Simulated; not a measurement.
# SnO2: Nb on a Sn site, part 3 of 4

What does Nb on a Sn site do to the electrons of SnO2 (P4_2/mnm host)? The defect is relaxed in a supercell and its densities are compared with the perfect crystal's.

DFT PBE, scalar-relativistic, plane waves, PAW. The steps go on from the part before.

### Step 4. The neutral defect

input.yaml

```yaml
crystal:
  lattice:
    - [-4.738, -4.738, 3.1865]
    - [-4.738, 4.738, 3.1865]
    - [-9.476, 0.0, -6.373]
  atoms:
    - { symbol: Nb, position: [0.0001118211, -0.0003167103, 0.0001677209], spin: 0.21 }
    - { symbol: Sn, position: [0.2506152799, 0.2500885881, 0.7494817673] }
    - { symbol: Sn, position: [0.5002161088, 0.4999124053, 0.0002662286] }
    - { symbol: Sn, position: [0.5001291578, 0.499808655, 0.5001597649] }
    - { symbol: Sn, position: [0.7494883109, 0.7498903216, 0.2511200952] }
    - { symbol: Sn, position: [0.7496577505, 0.7490028209, 0.7500140327] }
    - { symbol: Sn, position: [5.87655e-05, -8.95232e-05, 0.5002297617] }
    - { symbol: Sn, position: [0.2504002144, 0.2508289232, 0.2504720732] }
    - { symbol: Sn, position: [0.7494117238, 0.2498979042, 0.7495076127] }
    - { symbol: Sn, position: [-4.63316e-05, 0.4999640514, 0.5001488768] }
    - { symbol: Sn, position: [0.2495765084, 0.7491735368, 0.7501128293] }
    - { symbol: Sn, position: [0.2511972951, 0.7497794271, 0.2509556275] }
    - { symbol: Sn, position: [0.500039898, -8.796e-05, 0.0002019917] }
    - { symbol: Sn, position: [0.5000834031, -0.0001117297, 0.50022795] }
    - { symbol: Sn, position: [0.7506497187, 0.2503661556, 0.2503185576] }
    - { symbol: Sn, position: [0.0001750915, 0.4997853701, 0.0001840159] }
    - { symbol: O, position: [0.7756187895, 0.0759316347, 0.9258881301], spin: 0.2 }
    - { symbol: O, position: [0.0203111287, 0.3266360466, 0.6753227046] }
    - { symbol: O, position: [0.2708829573, 0.5760088044, 0.9240442165] }
    - { symbol: O, position: [0.2703552821, 0.5774216812, 0.4245903819] }
    - { symbol: O, position: [0.521174676, 0.8289315387, 0.1735016291] }
    - { symbol: O, position: [0.5190832582, 0.8288914526, 0.6755213172] }
    - { symbol: O, position: [0.7712768715, 0.0768000476, 0.423755784] }
    - { symbol: O, position: [0.0207974033, 0.3297227858, 0.1744626331] }
    - { symbol: O, position: [0.6730153847, 0.477557332, 0.8268474314] }
    - { symbol: O, position: [0.9219608815, 0.7293384716, 0.5759324495] }
    - { symbol: O, position: [0.1676604908, 0.9778305216, 0.8304041412], spin: 0.2 }
    - { symbol: O, position: [0.1719880495, 0.9801795512, 0.3249749286] }
    - { symbol: O, position: [0.4224975419, 0.2287605209, 0.0757443716] }
    - { symbol: O, position: [0.4228806476, 0.2290623168, 0.5758812865] }
    - { symbol: O, position: [0.6717571115, 0.4797842768, 0.3257334526] }
    - { symbol: O, position: [0.9246012541, 0.7354355372, 0.0733949251], spin: 0.2 }
    - { symbol: O, position: [0.4792600262, 0.1706939873, 0.8267474725] }
    - { symbol: O, position: [0.7297920912, 0.422040683, 0.5758331466] }
    - { symbol: O, position: [0.9793607434, 0.6700833779, 0.8260583929] }
    - { symbol: O, position: [0.9800269423, 0.6733686951, 0.3249958819] }
    - { symbol: O, position: [0.2245713507, 0.9234802049, 0.0746502553], spin: 0.2 }
    - { symbol: O, position: [0.2288724943, 0.9228864429, 0.5766815552] }
    - { symbol: O, position: [0.4810144162, 0.1708882317, 0.3249199043] }
    - { symbol: O, position: [0.7294486888, 0.4237827433, 0.0763894205] }
    - { symbol: O, position: [0.8281878988, 0.0195756024, 0.6754435569] }
    - { symbol: O, position: [0.0782237384, 0.270403577, 0.424563734] }
    - { symbol: O, position: [0.3284113343, 0.5198895402, 0.6745541418] }
    - { symbol: O, position: [0.327294209, 0.5220909854, 0.1736665197] }
    - { symbol: O, position: [0.5775003077, 0.7711240458, 0.9246484535] }
    - { symbol: O, position: [0.5772130089, 0.7705157068, 0.4245937539] }
    - { symbol: O, position: [0.8325646734, 0.0220808033, 0.1698128789], spin: 0.2 }
    - { symbol: O, position: [0.0759153887, 0.2639825349, 0.9271632428], spin: 0.2 }
magnetization:
  spin_polarized: true
basis:
  ecutwfc: 420
  fft_grid_basis: typed
kpoints:
  mp_grid: { grid: [2, 2, 1] }
hamiltonian:
  xc: pbe
  pseudopotentials: { kind: paw }
scf:
  occupations: { method: gaussian, width: 0.05 }
output:
  forces: true
  stress: false
  eigenvalues: true
  bader: true
  write_density: true
  volumetric_format: npy
  populations: true
```

Run with:

```console
dft run input.yaml --threads 4 --pin off --max-ram 10240MiB --backend cpu --events-out ev --progress --plain --runs-dir out
```

What it wrote:

```text
Warning: RAYON_NUM_THREADS=4 ignored (pool sized by the plan → 4); use --threads N
Engine: dft, aarch64-unknown-linux-gnu
Pseudopotentials: kind: paw
Pseudopotential: Nb, paw, valence charge 13, recommended cutoff 420 eV (normal), Nb.paw
Pseudopotential: Sn, paw, valence charge 14, recommended cutoff 420 eV (normal), Sn.paw
Pseudopotential: O, paw, valence charge 6, recommended cutoff 420 eV (normal), O.paw
Functional definition: PBE
  parameter kappa = 0.804
  parameter beta = 0.06672455060314922
  exchange = pbe_x(kappa = kappa, mu = beta*pi^2/3)
  correlation = pbe_c(beta = beta)
Crystal: 48 atoms, lattice volume = 572.261 Å³
Basis set: ecut = 420 eV, 11203 PW (Γ), exchange–correlation on 100×100×160 points (8 copies of the dense FFT grid, shifted against one another)
Bands: 257, of which v1, the nominal top of the filled ones, is band 208 counted from 1 (207 counted from 0)
Symmetry: 1 space group operations
Space group: P1 (ITA 1), of the structure as read, at distance tolerance 8.3e-5 Å
Magnetic group: BNS 1.1 (UNI 1), of the structure as read, at distance tolerance 8.3e-5 Å
k-points: 4
Non-local potential: Nb, projectors of the file, l = 0: 3, l = 1: 2, l = 2: 2, l = 3: 1
Non-local potential: Sn, projectors of the file, l = 0: 2, l = 1: 2, l = 2: 2, l = 3: 2
Non-local potential: O, projectors of the file, l = 0: 2, l = 1: 2, l = 2: 1
PAW form: soft (Blöchl's): semilocal exchange-correlation on the pseudo side does not see the compensation charge
PAW one-centre angular grid: Nb, 590 points (default); XC on 64 Gauss nodes
PAW one-centre angular grid: Sn, 590 points (default); XC on 64 Gauss nodes
PAW one-centre angular grid: O, 110 points (default); XC on 64 Gauss nodes
Initial density: superposition of atomic densities (chi_scale 0.1, normalization cell, long waves kept (reshape's long-wave potential 0.10 eV rms))
Starting moments: Σ|m| = 1.41 μB on 7 of 48 sites
Initial wavefunctions: pseudopotential atomic-orbital guess
Functional: x = pbe(κ = 0.804, μ = 0.2195149727645171), c = pbe(β = 0.06672455060314922)
SCF iter   1: F=—  HF=-113067.946084 eV  |F-HF|=—  |Δ(HF+E_count)|=         —  Δρ=4.37e-2 (↑4.37e-2 ↓4.32e-2)  dr2=3.17e1  dr2_m=2.26e-1  M=0.500 μB ∫|m|=0.568 μB  β_m=0.30  ethr=3.10e-3  ⟨swp⟩=5.0  Hψ=7804  notcnv=0  defer=113
Mixer restart at iter 1: flushing history
preconditioner: auto → Kerker (q_TF=auto, 2.586 Å⁻¹)  [metal: Δε(μ)=0.034 eV  Ē_g=19.671 eV  σ=0.050 eV  W_gap=0.36  n_scr=166 (ndim 8)  ℏωp=31.3 eV  f_vac=0.000  D(μ)=6.97/eV (n_scr^D=32)]
spin=Collinear: Kerker preconditioning applied to the charge; magnetization (m = ρ↑ − ρ↓) channel mixes plain (no charge-response kernel on spin).
SCF iter   2: F=—  HF=-113067.263278 eV  |F-HF|=—  |Δ(HF+E_count)|=   6.83e-1  Δρ=2.97e-2 (↑2.88e-2 ↓2.97e-2)  dr2=1.33e1  dr2_m=1.18e-1  M=0.500 μB ∫|m|=0.559 μB  β_m=0.55  ethr=3.10e-3  ⟨swp⟩=2.0  Hψ=2422  notcnv=0  defer=340
SCF iter   3: F=—  HF=-113073.034694 eV  |F-HF|=—  |Δ(HF+E_count)|=    5.77e0  Δρ=1.03e-2 (↑9.60e-3 ↓1.03e-2)  dr2=1.82e0  dr2_m=7.15e-3  M=0.500 μB ∫|m|=0.569 μB  β_m=0.76  ethr=3.10e-3  ⟨swp⟩=2.2  Hψ=3007  notcnv=0  defer=340
SCF iter   4: F=—  HF=-113073.682909 eV  |F-HF|=—  |Δ(HF+E_count)|=   6.48e-1  Δρ=2.90e-3 (↑2.90e-3 ↓2.86e-3)  dr2=2.17e-1  dr2_m=6.03e-5  M=0.500 μB ∫|m|=0.586 μB  β_m=0.88  ethr=4.38e-4  ⟨swp⟩=3.0  Hψ=4118  notcnv=0  defer=340
SCF iter   5: F=—  HF=-113073.766918 eV  |F-HF|=—  |Δ(HF+E_count)|=   8.40e-2  Δρ=1.60e-3 (↑1.60e-3 ↓1.59e-3)  dr2=9.31e-2  dr2_m=7.85e-6  M=0.500 μB ∫|m|=0.589 μB  β_m=0.83  ethr=5.23e-5  ⟨swp⟩=2.0  Hψ=3772  notcnv=0  defer=340
SCF iter   6: F=—  HF=-113073.765021 eV  |F-HF|=—  |Δ(HF+E_count)|=   1.90e-3  Δρ=6.72e-4 (↑6.72e-4 ↓6.68e-4)  dr2=3.84e-2  dr2_m=9.40e-7  M=0.500 μB ∫|m|=0.589 μB  β_m=0.91  ethr=2.24e-5  ⟨swp⟩=2.0  Hψ=2716  notcnv=0  defer=340
SCF iter   7: F=—  HF=-113073.762399 eV  |F-HF|=—  |Δ(HF+E_count)|=   2.62e-3  Δρ=3.82e-4 (↑3.81e-4 ↓3.82e-4)  dr2=1.65e-2  dr2_m=3.83e-6  M=0.500 μB ∫|m|=0.590 μB  β_m=0.93  ethr=9.25e-6  ⟨swp⟩=2.0  Hψ=3733  notcnv=0  defer=340
SCF iter   8: F=—  HF=-113073.760204 eV  |F-HF|=—  |Δ(HF+E_count)|=   2.19e-3  Δρ=2.81e-4 (↑2.81e-4 ↓2.73e-4)  dr2=6.29e-3  dr2_m=1.23e-6  M=0.500 μB ∫|m|=0.590 μB  β_m=0.92  ethr=3.98e-6  ⟨swp⟩=2.0  Hψ=2701  notcnv=0  defer=340
SCF iter   9: F=—  HF=-113073.759920 eV  |F-HF|=—  |Δ(HF+E_count)|=   2.84e-4  Δρ=1.54e-4 (↑1.53e-4 ↓1.54e-4)  dr2=2.79e-3  dr2_m=1.02e-7  M=0.500 μB ∫|m|=0.590 μB  β_m=0.96  ethr=1.52e-6  ⟨swp⟩=2.0  Hψ=3662  notcnv=0  defer=340
SCF iter  10: F=—  HF=-113073.759487 eV  |F-HF|=—  |Δ(HF+E_count)|=   4.33e-4  Δρ=1.56e-4 (↑1.56e-4 ↓1.53e-4)  dr2=1.41e-3  dr2_m=3.82e-7  M=0.500 μB ∫|m|=0.590 μB  β_m=0.87  ethr=6.73e-7  ⟨swp⟩=2.0  Hψ=3717  notcnv=0  defer=340
SCF iter  11: F=—  HF=-113073.759330 eV  |F-HF|=—  |Δ(HF+E_count)|=   1.57e-4  Δρ=6.31e-5 (↑6.31e-5 ↓5.82e-5)  dr2=3.76e-4  dr2_m=2.57e-7  M=0.500 μB ∫|m|=0.590 μB  β_m=0.93  ethr=3.39e-7  ⟨swp⟩=2.0  Hψ=2499  notcnv=0  defer=340
SCF iter  12: F=—  HF=-113073.759287 eV  |F-HF|=—  |Δ(HF+E_count)|=   4.28e-5  Δρ=4.03e-5 (↑4.03e-5 ↓4.03e-5)  dr2=9.70e-5  dr2_m=1.86e-8  M=0.500 μB ∫|m|=0.590 μB  β_m=0.97  ethr=9.06e-8  ⟨swp⟩=2.0  Hψ=3717  notcnv=0  defer=340
SCF iter  13: F=—  HF=-113073.759293 eV  |F-HF|=—  |Δ(HF+E_count)|=   5.63e-6  Δρ=3.40e-5 (↑3.40e-5 ↓3.37e-5)  dr2=4.60e-5  dr2_m=2.95e-9  M=0.500 μB ∫|m|=0.590 μB  β_m=0.88  ethr=2.34e-8  ⟨swp⟩=2.0  Hψ=2763  notcnv=0  defer=340
SCF iter  14: F=—  HF=-113073.759288 eV  |F-HF|=—  |Δ(HF+E_count)|=   4.77e-6  Δρ=1.41e-5 (↑1.41e-5 ↓1.41e-5)  dr2=1.13e-5  dr2_m=5.70e-10  M=0.500 μB ∫|m|=0.590 μB  β_m=0.94  ethr=1.11e-8  ⟨swp⟩=2.0  Hψ=2708  notcnv=0  defer=340
SCF iter  15: F=—  HF=-113073.759287 eV  |F-HF|=—  |Δ(HF+E_count)|=   8.61e-7  Δρ=1.17e-5 (↑1.17e-5 ↓1.15e-5)  dr2=4.63e-6  dr2_m=1.44e-9  M=0.500 μB ∫|m|=0.590 μB  β_m=0.84  ethr=2.71e-9  ⟨swp⟩=2.0  Hψ=2812  notcnv=0  defer=340
SCF iter  16: F=—  HF=-113073.759287 eV  |F-HF|=—  |Δ(HF+E_count)|=   5.94e-7  Δρ=5.15e-6 (↑5.15e-6 ↓5.14e-6)  dr2=1.30e-6  dr2_m=2.64e-10  M=0.500 μB ∫|m|=0.590 μB  β_m=0.90  ethr=1.12e-9  ⟨swp⟩=2.0  Hψ=2878  notcnv=0  defer=340
SCF iter  17: F=—  HF=-113073.759286 eV  |F-HF|=—  |Δ(HF+E_count)|=   1.61e-7  Δρ=2.42e-6 (↑2.42e-6 ↓2.37e-6)  dr2=2.08e-7  dr2_m=1.02e-10  M=0.500 μB ∫|m|=0.590 μB  β_m=0.94  ethr=3.14e-10  ⟨swp⟩=2.0  Hψ=3718  notcnv=0  defer=340
SCF iter  18: F=—  HF=-113073.759286 eV  |F-HF|=—  |Δ(HF+E_count)|=   2.13e-8  Δρ=1.66e-6 (↑1.66e-6 ↓1.65e-6)  dr2=8.16e-8  dr2_m=7.01e-12  M=0.500 μB ∫|m|=0.590 μB  β_m=0.89  ethr=5.01e-11  ⟨swp⟩=2.0  Hψ=2933  notcnv=0  defer=340
SCF iter  19: F=-113073.759286 eV  HF=-113073.759286 eV  |F-HF|=1.23e-8  |Δ(HF+E_count)|=  3.93e-10  Δρ=9.11e-7 (↑9.11e-7 ↓9.02e-7)  dr2=2.12e-8  dr2_m=7.46e-12  M=0.500 μB ∫|m|=0.590 μB  ethr=1.97e-11  ⟨swp⟩=12.0  Hψ=11645  notcnv=0
SCF 1 converged in 19 iterations: F = -113073.759286 eV  dr2 = 2.12e-8
SCF converged after 19 iterations
Magnetization: 0.5000 μB (207.7500 up, 207.2500 down)
Absolute magnetization: 0.5843 μB (∫|ρ↑−ρ↓|, with the PAW one-centre terms)
Spin contamination: 0.0017 ħ² per cell (⟨S²⟩ above its minimum at these occupations)
Per-site moments (μB) at R_I (Å): [(0.21235652997879303, 0.8258178941606961), (0.006529423086538536, 0.841584765365576), (0.00019126417374637267, 0.843996269715072), (0.0002459185574552102, 0.8439619053436095), (0.006573043425268695, 0.8414657226765273), (0.0001075670337207844, 0.8433327845854072), (0.00011529685538282523, 0.8437213199243884), (0.00010747172782300042, 0.8433235407248957), (0.0002148926531394293, 0.8414288825359978), (0.00021075478721813132, 0.8434473189510396), (0.001842069020571938, 0.8426264712630629), (0.00021422395370235175, 0.8415399524469663), (8.490731325287071e-5, 0.8412087478870247), (5.894151746405477e-5, 0.8425464020462827), (0.001824983063315844, 0.8426055597914464), (0.00468675614756424, 0.8476172007676155), (-0.004475279598573574, 0.8258178941606961), (0.0037868118485531285, 0.841584765365576), (0.0019656627393424535, 0.8445473463031516), (0.0004181929256124334, 0.8439809042814693), (0.0031540305029735083, 0.8453783726335051), (0.0009471114885946313, 0.8433327845854072), (0.0008463447936441983, 0.8437213199243884), (0.001980259903096792, 0.8447437975234589), (0.00026316281645441433, 0.8430260863553861), (0.000678653534343238, 0.8434710006673052), (-0.003867130458575854, 0.8290456785806896), (0.00010518762485249355, 0.8415399524469663), (6.883106047891177e-5, 0.8413467394590348), (0.0018204357726195142, 0.8425464020462827), (0.0023450028989198284, 0.8426055597914464), (-0.003996291007314664, 0.8289984913090022), (0.0031248593953985865, 0.8455082015046023), (0.00041268870643967637, 0.8439619053436095), (0.0019744217307481673, 0.8451169424521915), (0.0038295447761498725, 0.8414657226765273), (-0.004462336899626123, 0.8262824046274623), (0.0008619645273285423, 0.8437488238221708), (0.000931125255355468, 0.8433235407248957), (0.0019676377311151133, 0.843996269715072), (0.00010673941155472423, 0.8414288825359978), (0.0006772662974508893, 0.8434473189510396), (0.0023326983372814036, 0.8426264712630629), (0.00026377960708244997, 0.8429657037317639), (6.983994201987777e-5, 0.8412087478870247), (0.0018485328097629665, 0.8430419631990257), (-0.00386459502053323, 0.8290057152368395), (-0.003953544009874168, 0.8293912446817808)]
Free energy (F): -113073.759286 eV
Harris-Foulkes:  -113073.759286 eV  (|F-HF|=1.23e-8)
Internal energy: -113073.750012 eV  (E = F + TS)
E sigma→0 (E₀):  -113073.754649 eV
Entropy (-TS):   -0.009275 eV (-0.193 meV/atom)
Fermi energy:    12.018811 eV
--- Per-component energies (eV) ---
  E_band       = -994.442228
  E_kinetic    = 8885.885337
  E_local      = -22966.164472  (includes V_loc(G=0)·N_el)
  E_nonlocal   = 1220.616671
  E_hartree    = 11678.624650
  E_xc         = -8239.181168
  E_vxc        = -4636.093766  (∫ρ·V_xc dr)
  E_paw        = -70359.222211  (= ΣΔE_a)
  E_vpaw       = -6856.014816  (= ΣTr[D̂ρ^β])
  E_aug_tail   = 0.079880  (compensation charges beyond the density's cutoff)
  E_ewald      = -33294.388700
  E_smearing   = -0.009275  (= −TS)
  E_closure    = -0.000000  (closes the sum)
  Σ components = -113073.759286   (vs F -113073.759286, Δ=0.00e0)
--- Forces (eV/Å), atoms counted from 1 ---
  atom   1  Nb    -0.00400809    -0.01642687    -0.00147324
  atom   2  Sn     0.02009712     0.00160092    -0.00937520
  atom   3  Sn     0.01441699     0.00603396    -0.00771235
  atom   4  Sn     0.01039003    -0.00752740    -0.01708215
  atom   5  Sn     0.01349833    -0.03696837     0.03987906
  atom   6  Sn    -0.01080980    -0.01470084    -0.00142294
  atom   7  Sn     0.00062962    -0.00973124     0.00154656
  atom   8  Sn     0.01715333     0.00320251     0.00771530
  atom   9  Sn    -0.02157091    -0.01018591    -0.02307638
  atom  10  Sn    -0.00825153    -0.00571624    -0.00124726
  atom  11  Sn    -0.00794668     0.01903633    -0.01109465
  atom  12  Sn     0.03482686     0.03031799     0.00904312
  atom  13  Sn     0.00190370     0.01262331     0.00173216
  atom  14  Sn     0.00389694     0.00591144    -0.00767384
  atom  15  Sn     0.00046821    -0.00443716     0.02972271
  atom  16  Sn    -0.01198335    -0.00205302    -0.00716003
  atom  17  O      0.01921803     0.02727623     0.00020064
  atom  18  O     -0.00303389     0.00874001     0.00173779
  atom  19  O     -0.00475476     0.00037183     0.00348278
  atom  20  O     -0.01889816    -0.00703937     0.00655163
  atom  21  O     -0.01580464    -0.01093364    -0.00427564
  atom  22  O      0.00234976    -0.00765740     0.00778172
  atom  23  O      0.00177631    -0.00127850    -0.00306750
  atom  24  O     -0.00682383     0.00799207    -0.00748150
  atom  25  O      0.00390401     0.00714307     0.00487704
  atom  26  O      0.00907944     0.00407850     0.00317847
  atom  27  O     -0.00954996    -0.00470134     0.00136951
  atom  28  O      0.00349152    -0.00423053    -0.00267920
  atom  29  O      0.00377877    -0.00537301    -0.00245773
  atom  30  O     -0.00131148     0.00138389     0.00125040
  atom  31  O     -0.01582253     0.02425302    -0.00309530
  atom  32  O     -0.01593314     0.02116515     0.00842230
  atom  33  O     -0.00021240     0.00630908     0.00182932
  atom  34  O      0.01201581     0.00916567    -0.00107914
  atom  35  O      0.01689201    -0.00546696     0.00778474
  atom  36  O      0.00446137    -0.00622569    -0.01197380
  atom  37  O     -0.01655779    -0.02085436     0.01533939
  atom  38  O      0.00117421    -0.00356146     0.00338915
  atom  39  O     -0.00411961    -0.00675803    -0.00742439
  atom  40  O      0.00719293    -0.00531744    -0.00586784
  atom  41  O     -0.00776268     0.00265589     0.00003659
  atom  42  O     -0.00587341     0.00032023    -0.00357328
  atom  43  O     -0.00509934    -0.01044534     0.00810727
  atom  44  O     -0.00580269    -0.00526218     0.00130067
  atom  45  O     -0.00315094    -0.00393661     0.00338246
  atom  46  O     -0.01605375     0.01469804     0.00198908
  atom  47  O      0.00872786     0.00305525    -0.02033491
  atom  48  O      0.00979226    -0.00054544    -0.01102145
  max |Σ_I F_I| component: 1.12e-7 eV/Å
--- Band table (eV; the first three rows and the last of 8) ---
[... 4 lines left out ...]
--- Löwdin populations: 48 sites ---
  site symbol       q [e]    m [muB]
     0     Nb     11.4674     0.4125
     1     Sn     12.2756     0.0245
     2     Sn     12.2652     0.0008
     3     Sn     12.2635     0.0008
     4     Sn     12.2760     0.0247
     5     Sn     12.2653     0.0004
     6     Sn     12.2661     0.0003
     7     Sn     12.2651     0.0004
     8     Sn     12.2657     0.0009
     9     Sn     12.2649     0.0004
    10     Sn     12.2696     0.0061
    11     Sn     12.2655     0.0009
    12     Sn     12.2655     0.0007
    13     Sn     12.2646     0.0005
    14     Sn     12.2694     0.0060
    15     Sn     12.2772     0.0143
    16      O      6.7347    -0.0057
    17      O      6.8084     0.0037
    18      O      6.8097     0.0020
    19      O      6.8098     0.0004
    20      O      6.8057     0.0031
    21      O      6.8097     0.0010
    22      O      6.8084     0.0009
    23      O      6.8086     0.0020
    24      O      6.8090     0.0003
    25      O      6.8088     0.0007
    26      O      6.7304    -0.0062
    27      O      6.8097     0.0001
    28      O      6.8102     0.0001
    29      O      6.8092     0.0017
    30      O      6.8108     0.0022
    31      O      6.7315    -0.0063
    32      O      6.8057     0.0031
    33      O      6.8098     0.0004
    34      O      6.8086     0.0020
    35      O      6.8084     0.0037
    36      O      6.7351    -0.0057
    37      O      6.8084     0.0009
    38      O      6.8097     0.0009
    39      O      6.8098     0.0020
    40      O      6.8096     0.0001
    41      O      6.8088     0.0007
    42      O      6.8108     0.0022
    43      O      6.8089     0.0003
    44      O      6.8101     0.0001
    45      O      6.8092     0.0017
    46      O      6.7304    -0.0062
    47      O      6.7322    -0.0062
  spilling = 0.005020 (of n_electrons = 415.000000)
--- Bader charges: 48 sites ---
  site symbol  charge [e]  shift [e]    m [muB]
     0     Nb      2.6738     0.0027     0.3611
     1     Sn      2.4768     0.0154     0.0163
     2     Sn      2.4919     0.0159     0.0005
     3     Sn      2.4922     0.0161     0.0007
     4     Sn      2.4761     0.0153     0.0165
     5     Sn      2.4908     0.0157     0.0003
     6     Sn      2.4898     0.0157     0.0003
     7     Sn      2.4910     0.0157     0.0003
     8     Sn      2.4890     0.0157     0.0007
     9     Sn      2.4898     0.0157     0.0005
    10     Sn      2.4875     0.0156     0.0047
    11     Sn      2.4893     0.0158     0.0007
    12     Sn      2.4894     0.0157     0.0003
    13     Sn      2.4911     0.0157     0.0002
    14     Sn      2.4877     0.0156     0.0046
    15     Sn      2.4812     0.0155     0.0107
    16      O     -1.2347     0.0049    -0.0015
    17      O     -1.2515     0.0079     0.0042
    18      O     -1.2539     0.0080     0.0029
    19      O     -1.2554     0.0082     0.0005
    20      O     -1.2488     0.0080     0.0037
    21      O     -1.2547     0.0080     0.0011
    22      O     -1.2534     0.0080     0.0010
    23      O     -1.2527     0.0080     0.0029
    24      O     -1.2533     0.0080     0.0003
    25      O     -1.2540     0.0080     0.0007
    26      O     -1.2312     0.0050     0.0100
    27      O     -1.2537     0.0079     0.0002
    28      O     -1.2535     0.0078     0.0001
    29      O     -1.2543     0.0081     0.0021
    30      O     -1.2560     0.0081     0.0027
    31      O     -1.2322     0.0050     0.0099
    32      O     -1.2487     0.0080     0.0037
    33      O     -1.2554     0.0082     0.0005
    34      O     -1.2528     0.0080     0.0029
    35      O     -1.2515     0.0078     0.0042
    36      O     -1.2348     0.0049    -0.0015
    37      O     -1.2532     0.0080     0.0011
    38      O     -1.2547     0.0080     0.0011
    39      O     -1.2540     0.0080     0.0029
    40      O     -1.2536     0.0078     0.0002
    41      O     -1.2541     0.0081     0.0007
    42      O     -1.2560     0.0081     0.0027
    43      O     -1.2532     0.0080     0.0003
    44      O     -1.2535     0.0078     0.0001
    45      O     -1.2544     0.0082     0.0022
    46      O     -1.2311     0.0051     0.0100
    47      O     -1.2327     0.0051     0.0099
  estimated error of the sums over rays = 3.6e-4 e
```

Run time: 2.6 min. Hardware: 4 threads of Arm Neoverse V2, shared host; peak memory 3.1 GiB.

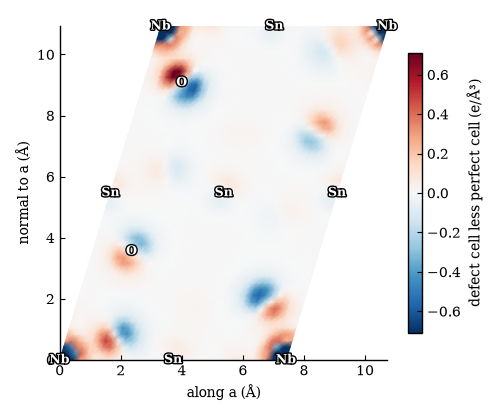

Density of the defect cell less that of the perfect one in a lattice plane of the grid's cell (edges 7.42 and 11.42 Å, at 0.980 of the third edge), which holds Nb and Sn and O; moved atoms show as pairs of gain and loss.

(Continued in part 4 of 4.)
